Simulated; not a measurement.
# SiAsH3 (singlet): correlated methods under varied settings

What do other methods and options give for SiAsH3 (singlet) at this geometry, and how long do they take?

The runs use an electronic-structure code, Gaussian basis; the settings change from run to run.

12 further runs of the same task are left out: 6 that didn't finish, 6 set aside as unsound or not needed. Runs told in other sessions of the task aren't counted.

### Step 1. The geometry

The geometry is a PBE0/def2-TZVP stationary point (not a proven minimum). No spin-orbit coupling is included. The filled d shell of As may be among the frozen orbitals whatever the setting's name suggests.

5 atoms, charge 0, spin multiplicity 1.

Atoms are counted from 1 here; the program's logs count them from 0.

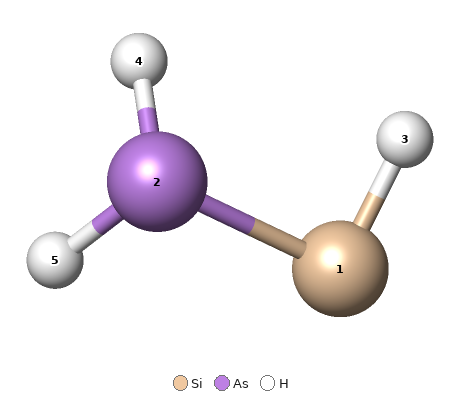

The geometry (silicon light orange, arsenic purple, hydrogen white); atoms are numbered from 1 in the order of the file.

### Step 2. CCSD/def2-mTZVP

in.yaml

```yaml
crystal:
  periodic: [false, false, false]
  atoms:
    - {symbol: Si, position_ang: [-0.042523, 0.096063, 1.701345]}
    - {symbol: As, position_ang: [0.039651, -0.018372, -0.635225]}
    - {symbol: H, position_ang: [0.026769, -1.426596, 1.763999]}
    - {symbol: H, position_ang: [-0.998195, -1.075279, -0.943937]}
    - {symbol: H, position_ang: [-0.790994, 1.190790, -1.009616]}
basis:
  gaussian: {orbitals: def2-mTZVP}
magnetization: {spin_polarized: true, initial_magnetization: 0}
hamiltonian: {xc: {name: PBE0}}
correlation: {method: ccsd, electrons: outside_noble_gas}
scf: {lower_state_search: full}
```

The run is started by

```sh
> dft run in.yaml --threads 1 --pin off --events-out ev --progress --plain --max-ram 2393MiB
```

What it wrote:

```text
Functional definition: PBE0
  name "PBE0"
  cite "Adamo & Barone, J. Chem. Phys. 110, 6158 (1999) doi:10.1063/1.478522"
  cite "Perdew, Burke & Ernzerhof, Phys. Rev. Lett. 77, 3865 (1996) doi:10.1103/PhysRevLett.77.3865"
  parent pbe
  parameter a = 0.25
  parameter kappa = 0.804
  parameter beta = 0.06672455060314922
  exchange = (1 - a)*pbe_x(kappa = kappa, mu = beta*pi^2/3) + a*exact_x
  correlation = pbe_c(beta = beta)
665 factors; integrals over basis functions are off by at most 8.6e-4 eV
mean field evaluation 1: about -68754.8943 eV, gradient 7.9e0 eV
mean field evaluation 2: about -68754.8907 eV, gradient 7.9e0 eV
mean field evaluation 4: about -68755.1939 eV, gradient 1.3e0 eV
mean field evaluation 8: about -68755.2063 eV, gradient 1.3e-2 eV
mean field evaluation 16: about -68754.5833 eV, gradient 3.0e0 eV
mean field -68755.20628633 eV, -2526.7072270699 hartree, gradient 9.2e-6 eV, S^2 0.000000; 2 other end points of the search recorded, 0 dependent functions left out
19 core orbitals not correlated: weight in the atoms' cores, before any rotation towards them, 1.000 or more for the frozen orbitals, at most 0.000 for the correlated occupied ones
reference -68703.10863321 eV, -2524.7926736307 hartree; 6, 6 occupied and 42, 42 virtual orbitals, 665 factors
second order -5.04065000 eV of doubles, -0.22268328 eV of singles
cycle   1  -5.73538728 eV  change   -4.8e-1 eV  update   7.9e-2
cycle   2  -5.96479477 eV  change   -2.3e-1 eV  update   3.0e-2
cycle   3  -6.04301267 eV  change   -7.8e-2 eV  update   1.3e-2
cycle   4  -6.04570498 eV  change   -2.7e-3 eV  update   4.4e-3
cycle   5  -6.04524951 eV  change    4.6e-4 eV  update   1.6e-3
cycle   6  -6.04505331 eV  change    2.0e-4 eV  update   5.5e-4
cycle   7  -6.04512472 eV  change   -7.1e-5 eV  update   1.6e-4
cycle   8  -6.04516619 eV  change   -4.1e-5 eV  update   5.2e-5
cycle   9  -6.04517103 eV  change   -4.8e-6 eV  update   1.8e-5
cycle  10  -6.04516996 eV  change    1.1e-6 eV  update   6.5e-6
Total energy: -68709.15380316 eV, -2525.0148295290 hartree
```

Wall time 3.7 s (1 thread of Arm Neoverse V2, shared host).

From the report: ⟨S²⟩ of the determinant 0.000 (pure singlet: 0.00); correlation -6.0452 eV; T1 0.012; largest double amplitude 0.08. The orbitals are Kohn-Sham ones, so correlation energy and T1 don't compare with those on Hartree-Fock orbitals.

### Step 3. NEVPT2(2,4)/cc-pVDZ

in.yaml: that of step 2 with these lines changed.

```diff
@@ -9,6 +9,4 @@
 basis:
-  gaussian: {orbitals: def2-mTZVP}
-magnetization: {spin_polarized: true, initial_magnetization: 0}
-hamiltonian: {xc: {name: PBE0}}
-correlation: {method: ccsd, electrons: outside_noble_gas}
-scf: {lower_state_search: full}
+  gaussian: {orbitals: cc-pVDZ}
+hamiltonian: {pseudopotentials: {relativity: none}}
+correlation: {method: sc_nevpt2, electrons: outside_noble_gas, active_space: {window: {electrons: 2, orbitals: 4}, states: [{multiplicity: 1, weights: [1, 1, 1]}], root: 1}}
```

The command is unchanged.

What it wrote:

```text
Functional definition: HF
  name "HF"
  cite "Fock, Z. Phys. 61, 126 (1930) doi:10.1007/BF01340294"
  parent pbe
  exchange = exact_x
  correlation = 0
1199 factors; integrals over basis functions are off by at most 2.1e-7 eV
mean field evaluation 1: about -68702.3729 eV, gradient 9.9e0 eV
mean field evaluation 2: about -68702.3762 eV, gradient 9.9e0 eV
mean field evaluation 4: about -68703.0325 eV, gradient 1.1e0 eV
mean field evaluation 8: about -68703.0435 eV, gradient 5.2e-4 eV
mean field -68703.04348847 eV, -2524.7902796059 hartree, gradient 1.7e-6 eV, S^2 0.000000; 0 other end points of the search recorded, 0 dependent functions left out; unrestricted orbitals would lower it
reference -68703.04348847 eV, -2524.7902796059 hartree; 25, 25 occupied and 35, 35 virtual orbitals, 1199 factors
state -68703.24669891 eV, -2524.7977474516 hartree
state -68700.61268272 eV, -2524.7009491422 hartree
state -68697.76456572 eV, -2524.5962827728 hartree
state -68703.24669891 eV, -2524.7977474516 hartree; corrected -68708.38060591 eV, -2524.9864150541 hartree
state -68700.61268272 eV, -2524.7009491422 hartree; corrected -68705.92266567 eV, -2524.8960874164 hartree
state -68697.76456572 eV, -2524.5962827728 hartree; corrected -68702.91938341 eV, -2524.7857188290 hartree
Total energy: -68705.92266567 eV, -2524.8960874164 hartree
```

Wall time 5.5 s (1 thread of Arm Neoverse V2, shared host).

From the report: 16 determinants; active occupations (of the averaged states) 1.00, 0.97, 0.02, 0.01.

### Step 4. CCSD(T) on RHF/cc-pVDZ

in.yaml: that of step 3 with these lines changed.

```diff
@@ -10,3 +10,3 @@
   gaussian: {orbitals: cc-pVDZ}
-hamiltonian: {pseudopotentials: {relativity: none}}
-correlation: {method: sc_nevpt2, electrons: outside_noble_gas, active_space: {window: {electrons: 2, orbitals: 4}, states: [{multiplicity: 1, weights: [1, 1, 1]}], root: 1}}
+magnetization: {spin_polarized: false}
+correlation: {method: ccsd_t, electrons: outside_noble_gas, diis_vectors: 12}
```

Launched as before.

What it wrote:

```text
Functional definition: HF
  name "HF"
  cite "Fock, Z. Phys. 61, 126 (1930) doi:10.1007/BF01340294"
  parent pbe
  exchange = exact_x
  correlation = 0
644 factors; integrals over basis functions are off by at most 1.3e-3 eV
mean field evaluation 1: about -68702.3734 eV, gradient 9.9e0 eV
mean field evaluation 2: about -68702.3761 eV, gradient 9.9e0 eV
mean field evaluation 4: about -68703.0322 eV, gradient 1.1e0 eV
mean field evaluation 8: about -68703.0434 eV, gradient 9.1e-3 eV
mean field evaluation 16: about -68703.0388 eV, gradient 3.2e-1 eV
mean field -68703.04339488 eV, -2524.7902761665 hartree, gradient 1.4e-6 eV, S^2 0.000000; 0 other end points of the search recorded, 0 dependent functions left out; unrestricted orbitals would lower it
19 core orbitals not correlated: weight in the atoms' cores, before any rotation towards them, 1.000 or more for the frozen orbitals, at most 0.000 for the correlated occupied ones
reference -68703.04339488 eV, -2524.7902761665 hartree; 6, 6 occupied and 35, 35 virtual orbitals, 644 factors
second order -5.33709418 eV of doubles, -0.00000000 eV of singles
cycle   1  -6.13482436 eV  change   -8.0e-1 eV  update   8.4e-2
cycle   2  -6.45498332 eV  change   -3.2e-1 eV  update   3.3e-2
cycle   3  -6.49642278 eV  change   -4.1e-2 eV  update   1.5e-2
cycle   4  -6.49366801 eV  change    2.8e-3 eV  update   6.4e-3
cycle   5  -6.49300066 eV  change    6.7e-4 eV  update   2.9e-3
cycle   6  -6.49282153 eV  change    1.8e-4 eV  update   1.4e-3
cycle   7  -6.49291330 eV  change   -9.2e-5 eV  update   6.4e-4
cycle   8  -6.49307854 eV  change   -1.7e-4 eV  update   2.7e-4
cycle   9  -6.49301177 eV  change    6.7e-5 eV  update   1.1e-4
cycle  10  -6.49300693 eV  change    4.8e-6 eV  update   4.7e-5
cycle  11  -6.49302252 eV  change   -1.6e-5 eV  update   1.9e-5
cycle  12  -6.49301947 eV  change    3.0e-6 eV  update   8.3e-6
perturbative correction -0.20276243 eV, -0.0074513817 hartree
Total energy: -68709.73917678 eV, -2525.0363416128 hartree
```

Run time: 1.1 s. Hardware: 1 thread of Arm Neoverse V2, shared host.

From the report: correlation -6.6958 eV; T1 0.020; largest double amplitude 0.08.

### Step 5. CCSDTQ/STO-3G

in.yaml: that of step 4 with these lines changed.

```diff
@@ -9,4 +9,6 @@
 basis:
-  gaussian: {orbitals: cc-pVDZ}
-magnetization: {spin_polarized: false}
-correlation: {method: ccsd_t, electrons: outside_noble_gas, diis_vectors: 12}
+  gaussian: {orbitals: STO-3G}
+magnetization: {spin_polarized: true, initial_magnetization: 0}
+hamiltonian: {xc: {name: PBE0}}
+correlation: {method: ccsdtq, electrons: outside_noble_gas, diis_vectors: 1}
+output: {forces: true}
```

Launched as before.

What it wrote:

```text
Functional definition: PBE0
  name "PBE0"
  cite "Adamo & Barone, J. Chem. Phys. 110, 6158 (1999) doi:10.1063/1.478522"
  cite "Perdew, Burke & Ernzerhof, Phys. Rev. Lett. 77, 3865 (1996) doi:10.1103/PhysRevLett.77.3865"
  parent pbe
  parameter a = 0.25
  parameter kappa = 0.804
  parameter beta = 0.06672455060314922
  exchange = (1 - a)*pbe_x(kappa = kappa, mu = beta*pi^2/3) + a*exact_x
  correlation = pbe_c(beta = beta)
429 factors; integrals over basis functions are off by at most 3.8e-8 eV
mean field evaluation 1: about -67976.7906 eV, gradient 7.2e0 eV
mean field evaluation 2: about -67976.7765 eV, gradient 7.1e0 eV
mean field evaluation 4: about -67977.2616 eV, gradient 8.6e-1 eV
mean field evaluation 8: about -67977.2705 eV, gradient 2.2e-3 eV
mean field evaluation 16: about -67977.0963 eV, gradient 1.1e0 eV
mean field -67977.27053792 eV, -2498.1186156196 hartree, gradient 2.9e-6 eV, S^2 0.000000; 2 other end points of the search recorded, 0 dependent functions left out
19 core orbitals not correlated: weight in the atoms' cores, before any rotation towards them, 0.992 or more for the frozen orbitals, at most 0.003 for the correlated occupied ones
reference -67934.69090735 eV, -2496.5538430577 hartree; 6, 6 occupied and 5, 5 virtual orbitals, 429 factors
second order -1.82534345 eV of doubles, -0.15829483 eV of singles
cycle   1  -2.39560723 eV  change   -4.2e-1 eV  update   7.8e-2
cycle   2  -2.61300515 eV  change   -2.2e-1 eV  update   3.7e-2
cycle   3  -2.66726665 eV  change   -5.4e-2 eV  update   1.8e-2
cycle   4  -2.71012305 eV  change   -4.3e-2 eV  update   9.9e-3
cycle   5  -2.72482635 eV  change   -1.5e-2 eV  update   5.2e-3
cycle   6  -2.73597731 eV  change   -1.1e-2 eV  update   3.2e-3
cycle   7  -2.73765033 eV  change   -1.7e-3 eV  update   2.0e-3
cycle   8  -2.74059057 eV  change   -2.9e-3 eV  update   1.3e-3
cycle   9  -2.74121099 eV  change   -6.2e-4 eV  update   8.2e-4
cycle  10  -2.74232762 eV  change   -1.1e-3 eV  update   5.5e-4
cycle  11  -2.74226447 eV  change    6.3e-5 eV  update   3.7e-4
cycle  12  -2.74262590 eV  change   -3.6e-4 eV  update   2.5e-4
cycle  13  -2.74262687 eV  change   -9.8e-7 eV  update   1.7e-4
cycle  14  -2.74280641 eV  change   -1.8e-4 eV  update   1.2e-4
cycle  15  -2.74276858 eV  change    3.8e-5 eV  update   8.3e-5
cycle  16  -2.74283525 eV  change   -6.7e-5 eV  update   5.7e-5
cycle  17  -2.74282653 eV  change    8.7e-6 eV  update   4.0e-5
cycle  18  -2.74286320 eV  change   -3.7e-5 eV  update   2.8e-5
cycle  19  -2.74285260 eV  change    1.1e-5 eV  update   2.0e-5
cycle  20  -2.74286727 eV  change   -1.5e-5 eV  update   1.3e-5
cycle  21  -2.74286430 eV  change    3.0e-6 eV  update   9.7e-6
cycle  22  -2.74287252 eV  change   -8.2e-6 eV  update   6.6e-6
cycle  23  -2.74286980 eV  change    2.7e-6 eV  update   4.8e-6
cycle  24  -2.74287328 eV  change   -3.5e-6 eV  update   3.3e-6
cycle  25  -2.74287240 eV  change    8.8e-7 eV  update   2.4e-6
cycle  26  -2.74287432 eV  change   -1.9e-6 eV  update   1.6e-6
cycle  27  -2.74287360 eV  change    7.2e-7 eV  update   1.2e-6
cycle  28  -2.74287448 eV  change   -8.8e-7 eV  update   8.3e-7
cycle  29  -2.74287424 eV  change    2.4e-7 eV  update   6.3e-7
cycle  30  -2.74287468 eV  change   -4.4e-7 eV  update   4.3e-7
cycle  31  -2.74287447 eV  change    2.2e-7 eV  update   3.2e-7
the calculation of the forces begins
Total energy: -67937.43378182 eV, -2496.6546418352 hartree
Atom 0 at    -0.042523     0.096063     1.701345 Å, force    -0.065938    -0.707644     0.093077 eV/Å
Atom 1 at     0.039651    -0.018372    -0.635225 Å, force    -0.240078     0.103706    -0.533136 eV/Å
Atom 2 at     0.026769    -1.426596     1.763999 Å, force    -0.043486     0.655823     0.047498 eV/Å
Atom 3 at    -0.998195    -1.075279    -0.943937 Å, force     0.216452     0.516381     0.196413 eV/Å
Atom 4 at    -0.790994     1.190790    -1.009616 Å, force     0.133051    -0.568266     0.196148 eV/Å
Dipole moment:    -0.194166     0.041899     0.224993 e Å
```

Run time: 100 s. Hardware: 1 thread of Arm Neoverse V2, shared host; peak memory 0.97 GiB.

From the report: ⟨S²⟩ of the determinant 0.000 (pure singlet: 0.00); correlation -2.7429 eV; T1 0.016; largest double amplitude 0.07. The orbitals are Kohn-Sham ones, so correlation energy and T1 don't compare with those on Hartree-Fock orbitals.

### Step 6. The runs in one table

| level | correlated | functions | energy (eV) | time |
| --- | --- | --- | --- | --- |
| CCSD/def2-mTZVP (on PBE0 orbitals) | outside noble gas | 67 | -68709.1538 | 3.7 s |
| NEVPT2(2,4)/cc-pVDZ (excited root 1 of an average) | outside noble gas | 60 | -68705.9227 | 5.5 s |
| CCSD(T) on RHF/cc-pVDZ | outside noble gas | 60 | -68709.7392 | 1.1 s |
| CCSDTQ/STO-3G (on PBE0 orbitals) | outside noble gas | 30 | -67937.4338 | 100 s |

### Step 7. Results

| quantity | value |
| --- | --- |
| runs | 4 |
| quickest | CCSD(T) on RHF/cc-pVDZ, 1.1 s |
| slowest | CCSDTQ/STO-3G (on PBE0 orbitals), 100 s |

Total energies in different bases, with other cores or another treatment of relativity can't be set against each other. «valence» and «outside noble gas» are the program's key words; the logs give how many orbitals each freezes, and for Ga to Kr the 3d shell needn't follow the word's plain sense. CCSDTQ/STO-3G (on PBE0 orbitals) took 95 times as long as CCSD(T) on RHF/cc-pVDZ; the jobs differ in more than the method.
